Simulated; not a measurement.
# ZnCdSe₂ seen along its three axes

ZnCdSe₂ (space group P3m1, No. 156), a = 4.125 Å and c = 6.830 Å. This is the relaxed structure, by PBEsol.

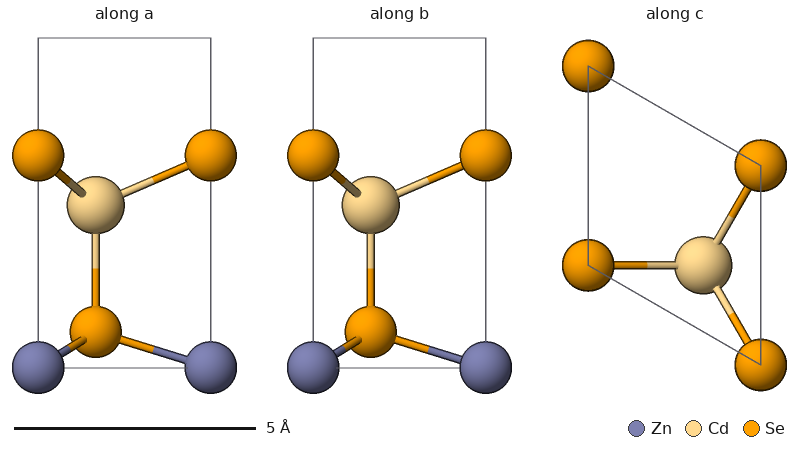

Down c the outline of the cell is a rhombus with angles of 60° and 120°, 4.12 Å on a side. The other two views show the cell's height c = 6.83 Å.

Atoms that lie behind one another merge in such a view: the 10 balls drawn show at 6 places down a, 6 places down b and 5 places down c.

The structure is taken as given: this run doesn't tell whether it is the form that the compound takes at room conditions.

Run time: 1.8 min on 2 threads of AMD EPYC 7R43 (Zen 3), shared host (cell relaxation, PBEsol, ZnCdSe2, 4 atoms, k-mesh 12×12×6, cutoff 420 eV).
